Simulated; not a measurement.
# MnCuAs: a series of runs, part 2 of 2

A sequence of runs on MnCuAs, in the order made. Open shells can settle in several states, so each run is read by itself.

DFT PBE, scalar-relativistic, plane waves, PAW.

### Step 3. Single point

File input.yaml:

```yaml
crystal:
  lattice:
    - [3.699491, 0.0, 0.0]
    - [0.0, 3.699491, 0.0]
    - [0.0, 0.0, 6.408422]
  atoms:
    - { symbol: Mn, position: [0.0, 0.5, 0.16402], spin: 3.65 }
    - { symbol: Mn, position: [0.5, 0.0, 0.83598], spin: 3.65 }
    - { symbol: Cu, position: [0.0, 0.0, 0.5] }
    - { symbol: Cu, position: [0.5, 0.5, 0.5] }
    - { symbol: As, position: [0.0, 0.5, 0.776246] }
    - { symbol: As, position: [0.5, 0.0, 0.223754] }
basis:
  ecutwfc: 420
kpoints:
  mp_grid: { grid: [10, 10, 6] }
hamiltonian:
  xc: pbe
scf:
  occupations: { method: gaussian, width: 0.1 }
output:
  forces: true
  stress: true
  eigenvalues: true
  populations: true
  write_density: true
  write_potential: true
  elf: true
  volumetric_format: npy
magnetization:
  spin_polarized: true
```

Command:

```sh
dft run input.yaml --threads 1 --pin off --max-ram 2560MiB --backend cpu --events-out ev --progress --plain --runs-dir out
```

Log:

```text
Warning: RAYON_NUM_THREADS=1 ignored (pool sized by the plan → 1); use --threads N
Engine: dft, aarch64-unknown-linux-gnu
Pseudopotentials: kind: paw
Pseudopotential: Mn, paw, valence charge 15, recommended cutoff 420 eV (normal), Mn.paw
Pseudopotential: Cu, paw, valence charge 19, recommended cutoff 420 eV (normal), Cu.paw
Pseudopotential: As, paw, valence charge 15, recommended cutoff 420 eV (normal), As.paw
Functional definition: PBE
  parameter kappa = 0.804
  parameter beta = 0.06672455060314922
  exchange = pbe_x(kappa = kappa, mu = beta*pi^2/3)
  correlation = pbe_c(beta = beta)
Crystal: 6 atoms, lattice volume = 87.707 Å³
Basis set: ecut = 420 eV, 1717 PW (Γ), exchange–correlation on 50×50×90 points (8 copies of the dense FFT grid, shifted against one another)
Bands: 64, of which v1, the nominal top of the filled ones, is band 49 counted from 1 (48 counted from 0)
Symmetry: 16 space group operations
Space group: P4/nmm (ITA 129), of the structure as read, at distance tolerance 4.4e-5 Å
Magnetic group: BNS 129.411 (UNI 1071), of the structure as read, at distance tolerance 4.4e-5 Å
k-points: 84 of 600
Non-local potential: Mn, projectors of the file, l = 0: 3, l = 1: 2, l = 2: 3, l = 3: 1
Non-local potential: Cu, projectors of the file, l = 0: 3, l = 1: 2, l = 2: 3, l = 3: 1
Non-local potential: As, projectors of the file, l = 0: 2, l = 1: 2, l = 2: 3, l = 3: 1
PAW form: soft (Blöchl's): semilocal exchange-correlation on the pseudo side does not see the compensation charge
PAW one-centre angular grid: Mn, 590 points (default); XC on 64 Gauss nodes
PAW one-centre angular grid: Cu, 590 points (default); XC on 64 Gauss nodes
PAW one-centre angular grid: As, 590 points (default); XC on 64 Gauss nodes
Initial density: superposition of atomic densities (chi_scale 0.1, normalization cell)
Starting moments: Σ|m| = 7.3 μB on 2 of 6 sites
Initial wavefunctions: pseudopotential atomic-orbital guess
Functional: x = pbe(κ = 0.804, μ = 0.2195149727645171), c = pbe(β = 0.06672455060314922)
SCF iter   1: F=—  HF=-30761.527843 eV  |F-HF|=—  |Δ(HF+E_count)|=         —  Δρ=1.26e-1 (↑1.02e-1 ↓1.26e-1)  dr2=3.99e1  dr2_m=2.73e-1  M=7.464 μB ∫|m|=7.743 μB  β_m=0.30  ethr=3.10e-3  ⟨swp⟩=4.9  Hψ=33342  notcnv=0  defer=132
Mixer restart at iter 1: flushing history
preconditioner: auto → Kerker (q_TF=auto, 2.779 Å⁻¹)  [metal: Δε(μ)=0.007 eV  Ē_g=7.825 eV  σ=0.100 eV  W_gap=0.04  n_scr=36 (ndim 8)  ℏωp=26.9 eV  f_vac=0.000  D(μ)=5.49/eV (n_scr^D=46)]
spin=Collinear: Kerker preconditioning applied to the charge; magnetization (m = ρ↑ − ρ↓) channel mixes plain (no charge-response kernel on spin).
SCF iter   2: F=—  HF=-30760.894319 eV  |F-HF|=—  |Δ(HF+E_count)|=   6.34e-1  Δρ=3.31e-2 (↑3.22e-2 ↓3.31e-2)  dr2=1.15e0  dr2_m=8.88e-2  M=7.401 μB ∫|m|=7.722 μB  β_m=0.27  ethr=3.10e-3  ⟨swp⟩=3.0  Hψ=25350  notcnv=0  defer=1036
SCF iter   3: F=—  HF=-30760.022912 eV  |F-HF|=—  |Δ(HF+E_count)|=   8.71e-1  Δρ=1.72e-2 (↑1.72e-2 ↓1.54e-2)  dr2=1.22e0  dr2_m=5.71e-2  M=7.368 μB ∫|m|=7.709 μB  β_m=0.40  ethr=1.18e-3  ⟨swp⟩=2.2  Hψ=22211  notcnv=0  defer=1068
SCF iter   4: F=—  HF=-30760.249139 eV  |F-HF|=—  |Δ(HF+E_count)|=   2.26e-1  Δρ=1.09e-2 (↑8.94e-3 ↓1.09e-2)  dr2=6.95e-1  dr2_m=3.42e-3  M=7.246 μB ∫|m|=7.641 μB  β_m=0.52  ethr=1.18e-3  ⟨swp⟩=2.1  Hψ=14520  notcnv=0  defer=1074
SCF iter   5: F=—  HF=-30760.295826 eV  |F-HF|=—  |Δ(HF+E_count)|=   4.67e-2  Δρ=4.14e-3 (↑3.30e-3 ↓4.14e-3)  dr2=8.13e-2  dr2_m=3.27e-3  M=7.165 μB ∫|m|=7.593 μB  β_m=0.76  ethr=7.09e-4  ⟨swp⟩=2.1  Hψ=13723  notcnv=0  defer=1068
SCF iter   6: F=—  HF=-30760.292769 eV  |F-HF|=—  |Δ(HF+E_count)|=         —  Δρ=2.67e-3 (↑1.53e-3 ↓2.67e-3)  dr2=7.98e-3  dr2_m=7.35e-4  M=7.175 μB ∫|m|=7.607 μB  β_m=0.76  ethr=8.30e-5  ⟨swp⟩=2.0  Hψ=15172  notcnv=0  defer=1056
Mixer restart at iter 6: flushing history
SCF iter   7: F=—  HF=-30760.295557 eV  |F-HF|=—  |Δ(HF+E_count)|=   2.79e-3  Δρ=2.24e-3 (↑2.24e-3 ↓2.18e-3)  dr2=1.08e-2  dr2_m=4.37e-4  M=7.188 μB ∫|m|=7.621 μB  β_m=0.76  ethr=8.15e-6  ⟨swp⟩=2.0  Hψ=21174  notcnv=0  defer=1054
SCF iter   8: F=—  HF=-30760.293782 eV  |F-HF|=—  |Δ(HF+E_count)|=   1.77e-3  Δρ=1.66e-3 (↑1.26e-3 ↓1.66e-3)  dr2=3.99e-3  dr2_m=2.81e-4  M=7.197 μB ∫|m|=7.628 μB  β_m=0.70  ethr=8.15e-6  ⟨swp⟩=2.0  Hψ=19577  notcnv=0  defer=1054
SCF iter   9: F=—  HF=-30760.293192 eV  |F-HF|=—  |Δ(HF+E_count)|=   5.90e-4  Δρ=4.21e-4 (↑1.74e-4 ↓4.21e-4)  dr2=2.76e-4  dr2_m=2.39e-5  M=7.201 μB ∫|m|=7.632 μB  β_m=0.67  ethr=4.07e-6  ⟨swp⟩=2.1  Hψ=14300  notcnv=0  defer=1054
SCF iter  10: F=—  HF=-30760.293119 eV  |F-HF|=—  |Δ(HF+E_count)|=   7.38e-5  Δρ=2.09e-4 (↑2.09e-4 ↓1.17e-4)  dr2=7.04e-5  dr2_m=1.28e-5  M=7.205 μB ∫|m|=7.635 μB  β_m=0.73  ethr=2.81e-7  ⟨swp⟩=2.0  Hψ=16832  notcnv=0  defer=1054
SCF iter  11: F=—  HF=-30760.293110 eV  |F-HF|=—  |Δ(HF+E_count)|=   8.34e-6  Δρ=4.90e-5 (↑4.90e-5 ↓4.20e-5)  dr2=1.39e-5  dr2_m=7.61e-8  M=7.203 μB ∫|m|=7.635 μB  β_m=0.64  ethr=7.19e-8  ⟨swp⟩=2.0  Hψ=11842  notcnv=0  defer=1054
SCF iter  12: F=—  HF=-30760.293107 eV  |F-HF|=—  |Δ(HF+E_count)|=   3.86e-6  Δρ=2.57e-5 (↑2.57e-5 ↓2.15e-5)  dr2=4.91e-6  dr2_m=1.47e-8  M=7.204 μB ∫|m|=7.635 μB  β_m=0.69  ethr=1.42e-8  ⟨swp⟩=2.0  Hψ=16366  notcnv=0  defer=1054
SCF iter  13: F=—  HF=-30760.293107 eV  |F-HF|=—  |Δ(HF+E_count)|=   4.23e-8  Δρ=1.24e-5 (↑9.77e-6 ↓1.24e-5)  dr2=6.32e-7  dr2_m=8.77e-9  M=7.203 μB ∫|m|=7.635 μB  β_m=0.84  ethr=5.01e-9  ⟨swp⟩=1.6  Hψ=11128  notcnv=0  defer=1054
SCF iter  14: F=—  HF=-30760.293107 eV  |F-HF|=—  |Δ(HF+E_count)|=   1.21e-7  Δρ=1.09e-5 (↑9.72e-6 ↓1.09e-5)  dr2=4.08e-7  dr2_m=1.90e-9  M=7.203 μB ∫|m|=7.634 μB  β_m=0.92  ethr=6.45e-10  ⟨swp⟩=2.2  Hψ=13476  notcnv=0  defer=1054
SCF iter  15: F=-30760.293107 eV  HF=-30760.293107 eV  |F-HF|=5.87e-8  |Δ(HF+E_count)|=   3.86e-8  Δρ=6.71e-6 (↑2.68e-6 ↓6.71e-6)  dr2=6.54e-8  dr2_m=4.38e-9  M=7.203 μB ∫|m|=7.635 μB  ethr=1.02e-10  ⟨swp⟩=11.6  Hψ=73646  notcnv=0
SCF 1 converged in 15 iterations: F = -30760.293107 eV  dr2 = 6.54e-8
WARN: an SCF from antiferromagnetic starting moments (-3.65, 3.65, 0.00, 0.00, 0.00, 0.00 Bohr magnetons, atom by atom) was not made, by what the run has read of turns of its moments that order reads lower: the deck asks for what bars it, or types moments that do (magnetization.spin_polarized, in the input reference, names some of the keys), or the run goes by scf.lower_state_search: light, the default, which as a rule tries one only behind a close that has lost an order of both signs, or on which an open d or half-filled 4f shell of a PAW file has lost a moment that was set nearer to Hund's than to what is left; or, under a Hubbard U, one that names an f shell that the input leaves bare beside given moments, or a larger moment for a shell of low spin that is given one. standard, with a start from the atoms, tries one behind each close (in a relaxation, ahead of its steps or at their end). To set out from that order, type those moments (crystal.atoms[].spin; where shells were raised to Hund's moment, beside crystal.symmetry.detect: false) under scf.lower_state_search: light. The bands of the close that named these starting moments, or of the one ahead of a search that led to it (under cold or Methfessel-Paxton smearing those of the Gaussian ahead of it) read a cost of -177.69 meV for the turn to them, carried on from a small turn (-177.69 by the pairs of d shells alone)
SCF converged after 15 iterations
Magnetization: 7.2031 μB (52.6015 up, 45.3985 down)
Absolute magnetization: 7.6411 μB (∫|ρ↑−ρ↓|, with the PAW one-centre terms)
Spin contamination: 0.2994 ħ² per cell (⟨S²⟩ above its minimum at these occupations)
Per-site moments (μB) at R_I (Å): [(3.3936693320630287, 1.0250705159590499), (3.3936693320630282, 1.02507051595905), (0.03664952705658484, 1.0561549860197743), (0.03664952705658491, 1.0561549860197743), (-0.025346713833918847, 1.0250705159590499), (-0.02534671383391803, 1.02507051595905)]
Free energy (F): -30760.293107 eV
Harris-Foulkes:  -30760.293107 eV  (|F-HF|=5.87e-8)
Internal energy: -30760.273031 eV  (E = F + TS)
E sigma→0 (E₀):  -30760.283069 eV
Entropy (-TS):   -0.020076 eV (-3.346 meV/atom)
Fermi energy:    15.395584 eV
--- Per-component energies (eV) ---
  E_band       = -1597.334582
  E_kinetic    = 1414.808186
  E_local      = -16235.751790  (includes V_loc(G=0)·N_el)
  E_nonlocal   = -56.520164
  E_hartree    = 7511.531657
  E_xc         = -562.711052
  E_vxc        = -677.971625  (∫ρ·V_xc dr)
  E_paw        = -9613.158363  (= ΣΔE_a)
  E_vpaw       = -1064.988387  (= ΣTr[D̂ρ^β])
  E_aug_tail   = 0.000504  (compensation charges beyond the density's cutoff)
  E_ewald      = -13218.472009
  E_smearing   = -0.020076  (= −TS)
  E_closure    = 0.000000  (closes the sum)
  Σ components = -30760.293107   (vs F -30760.293107, Δ=0.00e0)
--- Forces (eV/Å), atoms counted from 1 ---
  atom   1  Mn     0.00000000     0.00000000    -0.03044171
  atom   2  Mn     0.00000000     0.00000000     0.03044171
  atom   3  Cu     0.00000000     0.00000000     0.00000000
  atom   4  Cu     0.00000000     0.00000000     0.00000000
  atom   5  As     0.00000000     0.00000000    -0.00963283
  atom   6  As     0.00000000     0.00000000     0.00963283
  max |Σ_I F_I| component: 1.56e-17 eV/Å
--- Stress (GPa, compression-positive) ---
        0.197400       0.000000       0.000000
        0.000000       0.197400       0.000000
        0.000000       0.000000      -0.168364
  P = ⅓ Tr σ = 0.0755 GPa (0.755 kbar)
--- Band table (eV; the first three rows and the last of 168) ---
  k-point 0 ↑: bands = ["-97.8715", "-97.8649", "-65.7235", "-65.7220", "-55.2856", "-55.2780", "-55.2477", "-55.2477", "-55.2086", "-55.2086", "-34.5471", "-34.5471", "-34.5399", "-34.5399", "-34.3870", "-34.3769", "-20.6978", "-20.6975", "-20.6833", "-20.6833", "-20.6822", "-20.6820", "-20.6820", "-20.6816", "-20.6746", "-20.6740", "1.8293", "3.2752", "7.9937", "10.3773", "10.6210", "10.6210", "10.9969", "11.2050", "11.4786", "11.6219", "12.0337", "12.0337", "12.3451", "12.5048", "12.5048", "12.7112", "12.7428", "12.7890", "12.9271", "13.0269", "13.1436", "13.2841", "13.2841", "13.4385", "13.4385", "16.0927", "16.0927", "16.2454", "16.2542", "17.8221", "20.0555", "20.4993", "20.4993", "21.2096", "22.1979", "22.7994", "23.9404", "25.3026"]
  k-point 1 ↑: bands = ["-97.8714", "-97.8649", "-65.7236", "-65.7219", "-55.2856", "-55.2780", "-55.2477", "-55.2477", "-55.2085", "-55.2085", "-34.5471", "-34.5471", "-34.5399", "-34.5399", "-34.3870", "-34.3770", "-20.6978", "-20.6974", "-20.6833", "-20.6833", "-20.6822", "-20.6820", "-20.6820", "-20.6817", "-20.6746", "-20.6740", "1.9043", "3.1443", "8.1308", "10.2325", "10.6376", "10.6376", "10.9985", "11.2526", "11.5238", "11.6613", "12.0543", "12.0543", "12.2029", "12.4249", "12.4249", "12.7094", "12.7284", "12.8824", "12.9721", "13.0142", "13.0142", "13.0398", "13.1436", "13.8509", "13.8509", "15.7659", "15.9466", "15.9466", "16.8380", "17.8898", "20.0748", "20.6427", "20.6427", "20.8479", "21.1009", "24.0796", "24.2441", "25.1952"]
  k-point 2 ↑: bands = ["-97.8714", "-97.8649", "-65.7236", "-65.7219", "-55.2856", "-55.2780", "-55.2477", "-55.2477", "-55.2085", "-55.2085", "-34.5471", "-34.5471", "-34.5399", "-34.5399", "-34.3869", "-34.3770", "-20.6978", "-20.6974", "-20.6833", "-20.6833", "-20.6822", "-20.6821", "-20.6821", "-20.6817", "-20.6745", "-20.6741", "2.1202", "2.8234", "8.4608", "9.8547", "10.6736", "10.6736", "11.0017", "11.3839", "11.6823", "11.7476", "11.9477", "12.0836", "12.0836", "12.2948", "12.2948", "12.7025", "12.7089", "12.8174", "12.8174", "13.0009", "13.0436", "13.0626", "13.1436", "14.4108", "14.4108", "15.3824", "15.5594", "15.5594", "17.4152", "18.0495", "19.7720", "20.1218", "20.9056", "20.9720", "20.9720", "23.5084", "24.8521", "24.8521"]
  k-point 83 ↓: bands = ["-97.7985", "-97.7985", "-61.9674", "-61.9674", "-55.2008", "-55.2008", "-55.1921", "-55.1921", "-55.1453", "-55.1453", "-30.8154", "-30.8154", "-30.8117", "-30.8117", "-30.8036", "-30.8036", "-20.6883", "-20.6883", "-20.6873", "-20.6873", "-20.6848", "-20.6848", "-20.6837", "-20.6837", "-20.6777", "-20.6777", "4.0296", "4.0296", "9.2011", "9.2011", "10.3012", "10.3012", "10.9426", "10.9426", "11.4017", "11.4017", "11.4662", "11.4662", "12.2291", "12.2291", "12.4436", "12.4436", "13.5254", "13.5254", "14.5278", "14.5278", "16.2882", "16.2882", "16.8184", "16.8184", "17.1197", "17.1197", "17.2469", "17.2469", "18.3789", "18.3789", "19.1867", "19.1867", "20.3443", "20.3443", "22.1595", "22.1595", "28.4037", "28.4037"]
--- Löwdin populations: 6 sites ---
  site symbol       q [e]    m [muB]
     0     Mn     14.3402     3.6442
     1     Mn     14.3402     3.6442
     2     Cu     18.5017     0.0073
     3     Cu     18.5017     0.0073
     4     As     15.7832    -0.0260
     5     As     15.7832    -0.0260
  spilling = 0.007652 (of n_electrons = 98.000000)
```

Caution: the run may have ended on a state that is not the lowest.

Wall time 2.2 min (1 thread of Arm Neoverse V1, shared host); peak memory 0.9 GiB.

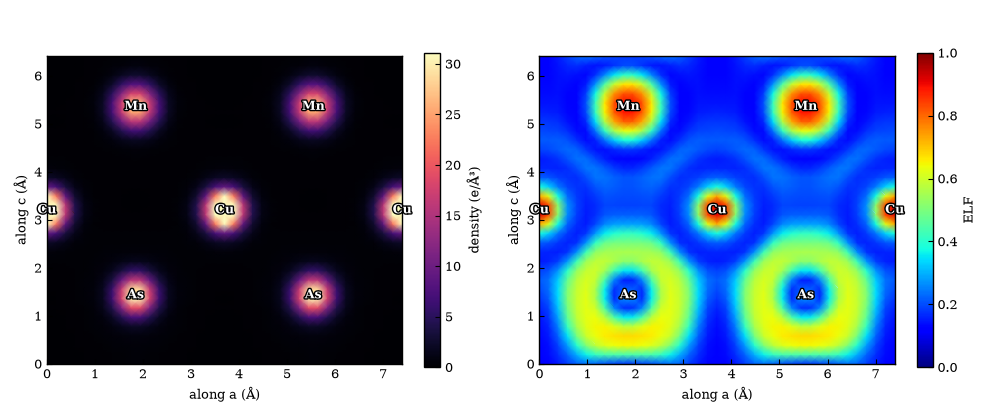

Density (left) and ELF (right) in a lattice plane of the grid's cell (edges 3.70 and 6.41 Å, at 0.000 of the third edge), which holds Mn and Cu and As. Only atoms in the plane are labelled; the density scale stops at 31.09 e/Å³. Both are smooth fields of the valence electrons: close to the nuclei they are not physical.

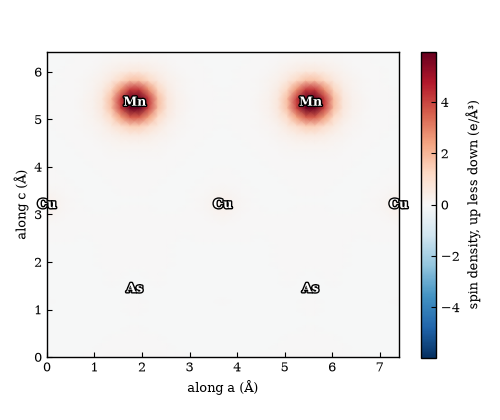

Spin density in a lattice plane of the grid's cell (edges 3.70 and 6.41 Å, at 0.000 of the third edge), which holds Mn and Cu and As.

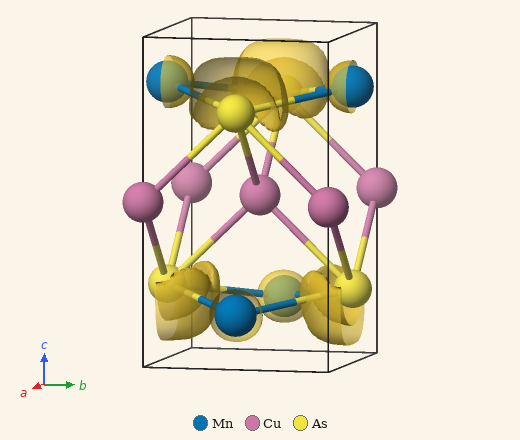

Surface of ELF = 0.62, drawn in one cell.

Maxima of ELF outside the ion cores: 0.68 on the As–Mn line, 0.9 Å from As.

### Step 4. Results

What follows sums up all 2 parts.

| step | level | volume (Å³/atom) | pressure (GPa) | gap on the mesh (eV) | largest spin moment (μB) | time |
| --- | --- | --- | --- | --- | --- | --- |
| 2 | PBE, scalar-relativistic | 14.618 | -0.8 | metal | 3.32 | 43 s |
| 3 | PBE, scalar-relativistic | 14.618 | 0.1 | metal | 3.39 | 2.2 min |

Each row holds for the state that its run reached, which need not be the ground state, so the rows aren't joined into a trend here.
